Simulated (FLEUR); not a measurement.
# Magnetism of FeCo against volume

FeCo, cubic, space group Pm3̄m (No. 221); a = 2.857 Å. Two magnetic states were followed over a range of volumes, computed with LDA in FLEUR (10 × 10 × 10 k-points); the cell was scaled and nothing relaxed.

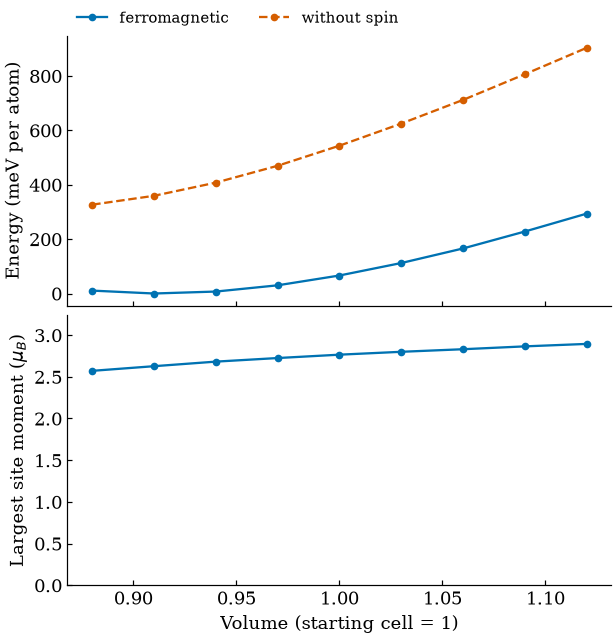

Of the states tried, the ferromagnetic one is lowest at every volume. In the ferromagnetic state the largest moment grows from 2.57 to 2.89 μB as the cell expands from 0.88 to 1.12. Whether the real crystal orders in this way isn't compared here.

Wall times in the study that this comes from, which may hold more runs than are used here (FLEUR, FeCo), all on 4 MPI ranks of Arm Neoverse V1, shared host:

| run | level | atoms | k-mesh | runs | wall time |
| --- | --- | --- | --- | --- | --- |
| SCF | LDA, LAPW, spin-polarised | 2 | 10×10×10 | 9 | 8.6 to 10 s each |
| SCF | LDA, LAPW, spin-polarised | 4 | 10×5×10 | 6 | 3.6 to 4.4 min each |
| SCF | LDA, LAPW | 2 | 10×10×10 | 9 | 4.3 to 5.5 s each |
| SCF (not converged) | LDA, LAPW, spin-polarised | 4 | 10×5×10 | 3 | 7.6 to 8.3 min each |
